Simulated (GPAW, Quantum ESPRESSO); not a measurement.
# S K-edge XANES of Na2S (Fm-3m)

Aim: the S K edge of Na2S (Fm-3m) by two routes, a Lanczos recursion (XSpectra) and a sum over empty bands (GPAW), to see which features are robust.

Program: Quantum ESPRESSO 7.5. Level of theory: core-hole supercells, plane-wave PAW LDA (first program; GPAW 26.7.0 follows as the second). Results are calculated unless marked as measured.

The database entry behind the starting cell differs from later determinations by our own check (about 0.15 % long), so it need not match the best structure at ambient conditions.

### 1. The structure

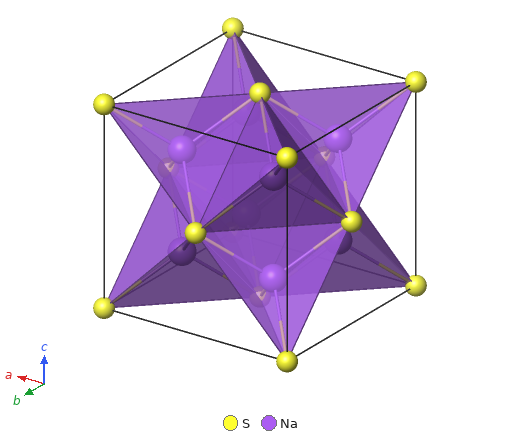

The starting structure, seen from a free direction (sulfur yellow, sodium purple). This picture shows the conventional cell, with its axes. Some periodic images of atoms are drawn too.

### 2. Ground state of the crystal (Quantum ESPRESSO)

The ground state comes first: it tells whether the system has a gap, which decides how the excited electron is treated.

The PAW data sets are made with ld1.x, with reconstruction data.

The input, scf.in:

```
&control
   calculation='scf', prefix='x', pseudo_dir='../pp', outdir='tmp', tprnfor=.true.
/
&system
   ibrav=0, nat=3, ntyp=2, nbnd=16
   ecutwfc=62, ecutrho=360
   occupations='smearing', smearing='mv', degauss=0.015
/
&electrons
   conv_thr=3.0e-08, electron_maxstep=120
   mixing_beta=0.5
/
ATOMIC_SPECIES
S3 1.0 S.lda-nl-kjpaw.UPF
Na 1.0 Na.lda-spnl-kjpaw.UPF
CELL_PARAMETERS angstrom
  0.00000000 3.27350000 3.27350000
  3.27350000 0.00000000 3.27350000
  3.27350000 3.27350000 0.00000000
ATOMIC_POSITIONS crystal
S3   0.00000000 0.00000000 0.00000000
Na   0.75000000 0.75000000 0.75000000
Na   0.25000000 0.25000000 0.25000000
K_POINTS automatic
7 7 7 0 0 0
```

Run with:

```sh
OMP_NUM_THREADS=1 mpirun --oversubscribe --bind-to none -np 4 pw.x -nk 4 -in scf.in > scf.out
```

The program printed:

```text
     [... banner and references ...]
using ibrav=0 with symmetry is DISCOURAGED, use correct ibrav instead

     G-vector sticks info
     --------------------

     Using Slab Decomposition

     bravais-lattice index     =            0
     lattice parameter (alat)  =       8.7484  a.u.
     unit-cell volume          =     473.4386 (a.u.)^3
     number of atoms/cell      =            3
     number of atomic types    =            2
     number of electrons       =        24.00
     number of Kohn-Sham states=           16
     kinetic-energy cutoff     =      62.0000  Ry
     charge density cutoff     =     360.0000  Ry
     scf convergence threshold =      3.0E-08
     mixing beta               =       0.5000
     number of iterations used =            8  plain     mixing
     Exchange-correlation= SLA  PZ   NOGX NOGC
                           (   1   1   0   0   0   0   0)

     celldm(1)=   8.748351  celldm(2)=   0.000000  celldm(3)=   0.000000
     celldm(4)=   0.000000  celldm(5)=   0.000000  celldm(6)=   0.000000

     crystal axes: (cart. coord. in units of alat)
               a(1) = (   0.000000   0.707107   0.707107 )
               a(2) = (   0.707107   0.000000   0.707107 )
               a(3) = (   0.707107   0.707107   0.000000 )

     reciprocal axes: (cart. coord. in units 2 pi/alat)
               b(1) = ( -0.707107  0.707107  0.707107 )
               b(2) = (  0.707107 -0.707107  0.707107 )
               b(3) = (  0.707107  0.707107 -0.707107 )

     ../pp/S.lda-nl-kjpaw.UPF
     Pseudo is Projector augmented-wave + core cor, Zval =  6.0
     Shape of augmentation charge: PSQ
     Using radial grid of 1151 points,  4 beta functions with:
                l(1) =   0
                l(2) =   0
                l(3) =   1
                l(4) =   1
     Q(r) pseudized with 0 coefficients

     PseudoPot. #2 for Na:     Pseudo is Projector augmented-wave + core cor, Zval =  9.0

     atomic species   valence    mass     pseudopotential
     S3                6.00     1.00000     S ( 1.00)
     Na                9.00     1.00000     Na( 1.00)

     48 Sym. Ops., with inversion, found

   Cartesian axes

     site n.     atom                  positions (alat units)
         1        S3     tau(   1) = (   0.0000000   0.0000000   0.0000000  )
         2        Na     tau(   2) = (   1.0606602   1.0606602   1.0606602  )
         3        Na     tau(   3) = (   0.3535534   0.3535534   0.3535534  )

     number of k points=    20  Marzari-Vanderbilt smearing, width (Ry)=  0.0150
                       cart. coord. in units 2pi/alat
        k(    1) = (   0.0000000   0.0000000   0.0000000), wk =   0.0058309
        k(    2) = (   0.1010153   0.1010153  -0.1010153), wk =   0.0466472
        k(    3) = (   0.2020305   0.2020305  -0.2020305), wk =   0.0466472
        k(    4) = (   0.3030458   0.3030458  -0.3030458), wk =   0.0466472
        k(    5) = (   0.2020305  -0.0000000   0.0000000), wk =   0.0349854
[...]
k(   18) = (  -0.2020305  -0.4040610   0.6060915), wk =   0.2798834
        k(   19) = (  -0.1010153  -0.5050763   0.7071068), wk =   0.1399417
        k(   20) = (   0.0000000  -0.4040610   0.6060915), wk =   0.1399417

     Dense  grid:    54601 G-vectors     FFT dimensions: (  54,  54,  54)

     Smooth grid:    30923 G-vectors     FFT dimensions: (  45,  45,  45)

     Initial potential from superposition of free atoms

     starting charge      23.9889, renormalised to      24.0000
     Starting wfcs are   14 randomized atomic wfcs +    2 random wfcs
     Checking if some PAW data can be deallocated...

     per-process dynamical memory:    40.7 Mb

     Self-consistent Calculation

     iteration #  1     ecut=    62.00 Ry     beta= 0.50
     Davidson diagonalization with overlap
     ethr =  1.00E-02,  avg # of iterations =  4.8

     Threshold (ethr) on eigenvalues was too large:
[...]
Davidson diagonalization with overlap
     ethr =  8.80E-05,  avg # of iterations =  2.6

     total energy              =    -279.56441010 Ry
     estimated scf accuracy    <       0.00219268 Ry

     iteration #  4     ecut=    62.00 Ry     beta= 0.50
     Davidson diagonalization with overlap
     ethr =  9.14E-06,  avg # of iterations =  3.2

     total energy              =    -279.56449474 Ry
     estimated scf accuracy    <       0.00003926 Ry

     iteration #  5     ecut=    62.00 Ry     beta= 0.50
     Davidson diagonalization with overlap
     ethr =  1.64E-07,  avg # of iterations =  2.9

     total energy              =    -279.56450558 Ry
     estimated scf accuracy    <       0.00000298 Ry

     iteration #  6     ecut=    62.00 Ry     beta= 0.50
     Davidson diagonalization with overlap
     ethr =  1.24E-08,  avg # of iterations =  2.5

     total energy              =    -279.56450629 Ry
     estimated scf accuracy    <       0.00000013 Ry

     iteration #  7     ecut=    62.00 Ry     beta= 0.50
     Davidson diagonalization with overlap
     ethr =  5.33E-10,  avg # of iterations =  3.1

     End of self-consistent calculation

          k = 0.0000 0.0000 0.0000 (  3839 PWs)   bands (ev):

   -48.1085 -48.0956 -20.6328 -20.6328 -20.6328 -20.5774 -20.5774 -20.5774
    -8.5298   1.5746   1.5746   1.5746   3.8094   9.0777   9.0777   9.0777

          k = 0.1010 0.1010-0.1010 (  3870 PWs)   bands (ev):

   -48.1078 -48.0964 -20.6313 -20.6304 -20.6304 -20.5816 -20.5803 -20.5803
    -8.4847   1.0820   1.5472   1.5472   4.4301   8.7919   9.1848   9.1848

          k = 0.2020 0.2020-0.2020 (  3897 PWs)   bands (ev):

   -48.1061 -48.0981 -20.6263 -20.6231 -20.6231 -20.5923 -20.5885 -20.5885
[...]
k = 0.3030 0.3030-0.3030 (  3867 PWs)   bands (ev):

[...]
k = 0.2020-0.0000 0.0000 (  3887 PWs)   bands (ev):

[...]
k = 0.3030 0.1010-0.1010 (  3910 PWs)   bands (ev):

[...]
k = 0.4041 0.2020-0.2020 (  3904 PWs)   bands (ev):

[...]
k =-0.2020-0.4041 0.4041 (  3909 PWs)   bands (ev):

[...]
k =-0.1010-0.3030 0.3030 (  3893 PWs)   bands (ev):

[...]
k =-0.0000-0.2020 0.2020 (  3889 PWs)   bands (ev):

[...]
k = 0.4041-0.0000 0.0000 (  3920 PWs)   bands (ev):

[...]
k = 0.5051 0.1010-0.1010 (  3907 PWs)   bands (ev):

[...]
k =-0.1010-0.5051 0.5051 (  3915 PWs)   bands (ev):

[...]
k = 0.0000-0.4041 0.4041 (  3919 PWs)   bands (ev):

[...]
k = 0.6061-0.0000 0.0000 (  3920 PWs)   bands (ev):

[...]
k =-0.0000-0.6061 0.6061 (  3923 PWs)   bands (ev):

[...]
k = 0.4041 0.2020 0.0000 (  3890 PWs)   bands (ev):

[...]
k =-0.2020-0.4041 0.6061 (  3894 PWs)   bands (ev):

[...]
k =-0.1010-0.5051 0.7071 (  3919 PWs)   bands (ev):

[...]
-8.2149   0.2127   0.8866   1.0695   5.8235   7.8572   8.7288   9.8432

          k = 0.0000-0.4041 0.6061 (  3905 PWs)   bands (ev):

   -48.1023 -48.1018 -20.6541 -20.6460 -20.6162 -20.5987 -20.5711 -20.5663
    -8.2073   0.4403   0.5202   1.0926   6.2238   7.9482   8.8250   9.1318

     the Fermi energy is     2.5796 ev

!    total energy              =    -279.56450634 Ry
     total all-electron energy =     -1443.063719 Ry
     estimated scf accuracy    <          7.2E-09 Ry
     smearing contrib. (-TS)   =       0.00000000 Ry
     internal energy E=F+TS    =    -279.56450634 Ry

     The total energy is F=E-TS. E is the sum of the following terms:
     one-electron contribution =    -162.20656665 Ry
     hartree contribution      =      89.76372251 Ry
     xc contribution           =     -33.80382292 Ry
     ewald contribution        =    -101.64515301 Ry
     one-center paw contrib.   =     -71.67268628 Ry

     convergence has been achieved in   7 iterations

     Forces acting on atoms (cartesian axes, Ry/au):

     atom    1 type  1   force =    -0.00000000   -0.00000000   -0.00000000
     atom    2 type  2   force =     0.00000000    0.00000000   -0.00000000
     atom    3 type  2   force =    -0.00000000   -0.00000000    0.00000000

     Total force =     0.000000     Total SCF correction =     0.000000

     XML data file, charge density, pseudopotentials, collected wavefunctions

=------------------------------------------------------------------------------=
   JOB DONE.
=------------------------------------------------------------------------------=
```

Elapsed: 5.8 s, on 4 MPI ranks of Arm Neoverse V1, shared host; peak memory 0.09 GiB.

Absorbing atoms carry a label of their own (element plus a letter or digit), as the spectrum program needs them as separate species.

The mesh shows a gap of 2.23 eV, so the hole is first treated in a charged cell, without the excited electron.

### 3. Spectrum without a core hole, S atom 1 (Quantum ESPRESSO)

Without a hole the spectrum is the empty density of states of the right symmetry on the absorber, weighted by matrix elements. It needs only the small cell and serves as the baseline.

The absorber has 8 Na at 2.83 Å (cubic, site symmetry m-3m).

The input, xspectra.in:

```
&input_xspectra
   calculation='xanes_dipole', edge='K'
   prefix='x', outdir='tmp', xiabs=1, xe0=2.692
   xonly_plot=.false., x_save_file='xanes.sav'
   xniter=3000, xcheck_conv=20, xerror=0.005
   xcoordcrys=.false., xepsilon(1)=1, xepsilon(2)=0, xepsilon(3)=0
/
&plot
   xnepoint=413, xemin=-10, xemax=45, terminator=.true., cut_occ_states=.true.
   xgamma=0.4
/
&pseudos
   filecore='../S.wfc'
/
&cut_occ
   cut_desmooth=0.1, cut_stepl=0.05, cut_stepu=0.05, cut_ierror=1e-5
/
6 6 6 0 0 0
```

Run with:

```sh
OMP_NUM_THREADS=1 mpirun --oversubscribe --bind-to none -np 4 xspectra.x -nk 4 -in xspectra.in > xspectra.out
```

The program printed:

```text
     [... banner and references ...]
Reading input_file

     calculation: xanes_dipole

     xepsilon  [cartesian coordinates]:   1.000000   0.000000   0.000000

     xonly_plot: FALSE
        => complete calculation: Lanczos + spectrum plot

     filecore (core-wavefunction file): ../S.wfc

     main plot parameters:
        cut_occ_states: TRUE
        gamma_mode:  constant
        -> using xgamma [eV]:  0.40
        xemin [eV]: -10.00
        xemax [eV]:  45.00
        xnepoint:  413
        xe0 [eV]:   2.692000 (energy zero read in input file)

[...]
Results of STEP 1 successfully written in x_save_file
     x_save_file name:
     ->  xanes.sav
     x_save_file version:  2

     ... End STEP 1 ...

     ... Begin STEP 2 ...

     The spectrum is calculated using the following parameters:
        xe0 [eV]:    2.6920
        the occupied states are elimintate from the spectrum
        xemin [eV]: -10.00
        xemax [eV]:  45.00
        xnepoint:  413
        constant broadening parameter [eV]:    0.400
        Core level energy [eV]:  -2472.
         (from electron binding energy of neutral atoms in X-ray data booklet)

     Cross-section successfully written in xanes.dat

     ... End STEP 2 ...

                                END JOB XSpectra
```

Run time: 62 s. Hardware: 4 MPI ranks; peak memory 0.08 GiB.

The S K spectrum, S atom 1, no core hole (energy from the lowest empty level; intensity scaled to a mean of 1 over the first 20 eV; the points at xe0, where the cut of filled states can leave a spike, are interpolated):

```
E (eV)  intensity
  -2.0       0.04
  -0.5       0.07
   1.0       0.27
   2.5       0.90
   4.0       1.18
   5.5       1.47
   7.0       0.87
   8.5       0.64
  10.0       0.85
  11.5       1.88
  13.0       0.65
  14.5       1.50
  16.0       1.07
  17.5       1.00
  19.0       0.98
  20.5       0.90
  22.0       0.90
  23.5       0.59
  25.0       0.36
  26.5       0.49
  28.0       0.63
  29.5       0.97
  31.0       0.90
```

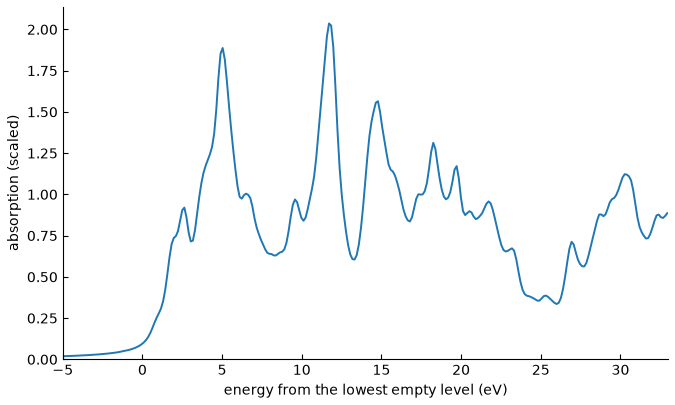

The S K edge, S atom 1, no core hole: main maxima at 5.0, 11.7 and 14.8 eV.

Main maxima below 24 eV (height): 2.6 eV (0.92), 5.0 eV (1.89), 9.6 eV (0.97), 11.7 eV (2.04), 14.8 eV (1.56), 18.3 eV (1.31) and 19.7 eV (1.17). A K edge sees empty p states on the absorber.

### 4. Another broadening

The final state's lifetime shortens with energy, so measured features broaden above the edge; the saved Lanczos coefficients are redrawn with a width that grows.

The input, xspectra_plot.in:

```
&input_xspectra
   calculation='xanes_dipole', edge='K'
   prefix='x', outdir='tmp', xiabs=1, xe0=2.692
   xonly_plot=.true., x_save_file='xanes.sav'
   xniter=3000, xcheck_conv=20, xerror=0.005
   xcoordcrys=.false., xepsilon(1)=1, xepsilon(2)=0, xepsilon(3)=0
/
&plot
   xnepoint=413, xemin=-10, xemax=45, terminator=.true., cut_occ_states=.true.
   gamma_mode='variable', gamma_energy(1)=4, gamma_energy(2)=25, gamma_value(1)=0.3, gamma_value(2)=2.5
/
&pseudos
   filecore='../S.wfc'
/
&cut_occ
   cut_desmooth=0.1, cut_stepl=0.05, cut_stepu=0.05, cut_ierror=1e-5
/
6 6 6 0 0 0
```

Run with:

```sh
OMP_NUM_THREADS=1 xspectra.x -in xspectra_plot.in > xspectra_plot.out
```

The program printed:

```text
     [... banner and references ...]
Reading input_file
     -------------------------------------------------------------------------

     calculation: xanes_dipole

     xonly_plot: TRUE
        => only the spectrum plot

     main plot parameters:
        cut_occ_states: TRUE
        gamma_mode:  variable
        -> first, constant up to point ( 4.00, 0.30) [eV]
        -> then, linear up to point (25.00, 2.50) [eV]
        -> finally, constant up to xemax
        xemin [eV]: -10.00
        xemax [eV]:  45.00
        xnepoint:  413
[...]
xemin [eV]: -10.00
        xemax [eV]:  45.00
        xnepoint:  413
        energy-dependent broadening parameter:
         -> first, constant up to point ( 4.00, 0.30) [eV]
         -> then, linear up to point (25.00, 2.50) [eV]
         -> finally, constant up to xemax
        Core level energy [eV]:  -2472.
         (from electron binding energy of neutral atoms in X-ray data booklet)

     Cross-section successfully written in xanes.dat

     -------------------------------------------------------------------------
                                END JOB XSpectra
     -------------------------------------------------------------------------
[key lines of the parts left out:]
Fermi level [eV]:   1.5746
```

Elapsed: 3.2 s, on 1 MPI rank; peak memory 0.05 GiB.

With a Lorentzian half width 0.3 eV up to 4 eV, rising linearly to 2.5 eV at 25 eV (counted from xe0, 1.1 eV below the zero used here), the maxima are 2.0 eV (0.82), 2.6 eV (1.07), 5.0 eV (1.77), 11.6 eV (1.34) and 14.8 eV (1.15).

### 5. Reference energy of the supercell (Quantum ESPRESSO)

The photon energy needs a difference of total energies, so the cell and mesh of the coming hole run are first run without a hole.

The input, scf.in:

```
&control
   calculation='scf', prefix='x', pseudo_dir='../pp', outdir='tmp', tprnfor=.true.
/
&system
   ibrav=0, nat=12, ntyp=2, nbnd=52
   ecutwfc=62, ecutrho=360
   occupations='fixed'
/
&electrons
   conv_thr=1.2e-07, electron_maxstep=120
   mixing_beta=0.5
/
ATOMIC_SPECIES
S 1.0 S.lda-nl-kjpaw.UPF
Na 1.0 Na.lda-spnl-kjpaw.UPF
CELL_PARAMETERS angstrom
  0.00000000 0.00000000 6.54700000
  6.54700000 0.00000000 0.00000000
  0.00000000 6.54700000 0.00000000
ATOMIC_POSITIONS crystal
S    0.00000000 0.00000000 0.00000000
S    0.00000000 0.50000000 0.50000000
S    0.50000000 0.50000000 0.00000000
S    0.50000000 0.00000000 0.50000000
Na   0.75000000 0.75000000 0.75000000
Na   0.75000000 0.25000000 0.25000000
Na   0.25000000 0.25000000 0.75000000
Na   0.25000000 0.75000000 0.25000000
Na   0.25000000 0.25000000 0.25000000
Na   0.25000000 0.75000000 0.75000000
Na   0.75000000 0.75000000 0.25000000
Na   0.75000000 0.25000000 0.75000000
K_POINTS automatic
3 3 3 0 0 0
```

Run with:

```sh
OMP_NUM_THREADS=1 mpirun --oversubscribe --bind-to none -np 4 pw.x -nk 4 -in scf.in > scf.out
```

The program printed:

```text
     [... banner and references ...]
[banner, memory and clock lines left out]
Found identity + (  0.0000 -0.5000 -0.5000) symmetry
     This is a supercell, fractional translations are disabled
     using ibrav=0 with symmetry is DISCOURAGED, use correct ibrav instead

     G-vector sticks info

     bravais-lattice index     =            0
     lattice parameter (alat)  =      12.3720  a.u.
     unit-cell volume          =    1893.7543 (a.u.)^3
     number of atoms/cell      =           12
[...]
atom    2 type  1   force =     0.00000000    0.00000000    0.00000000
     atom    3 type  1   force =     0.00000000    0.00000000    0.00000000
[...]
atom   11 type  2   force =    -0.00000200    0.00000200   -0.00000200
     atom   12 type  2   force =     0.00000200   -0.00000200   -0.00000200

     Total force =     0.000010     Total SCF correction =     0.000025
     SCF correction compared to forces is large: reduce conv_thr to get better values

     XML data file, charge density, pseudopotentials, collected wavefunctions
[key lines of the parts left out:]
!    total energy              =   -1118.25791021 Ry
convergence has been achieved in   8 iterations
```

It took 15 s on 4 MPI ranks; peak memory 0.25 GiB.

Reference energy: -78535.527 eV with the cores included.

(Part 1 of 4 ends here.)

[Banner, clock and machine lines of the logs are left out without a mark of their own.]

[Logs are printed without paths, hosts, clocks, repeated set-up lines and the standing remarks that a program may print on its own settings, such as how far it seeks lower states.]

[Hosts, paths, dates, database ids (printed as entryN), source tags and the programs' standing remarks are cut or masked in the printed files.]

[Lists of maxima count a maximum above −3 eV only where it reaches 4 % of the highest in the window and stands out from its surroundings by 2 % of it (1.5 % where it reaches 55 %); shoulders and weaker maxima are passed over, and of the rest the first, up to two pre-edge ones and the few strongest are named.]
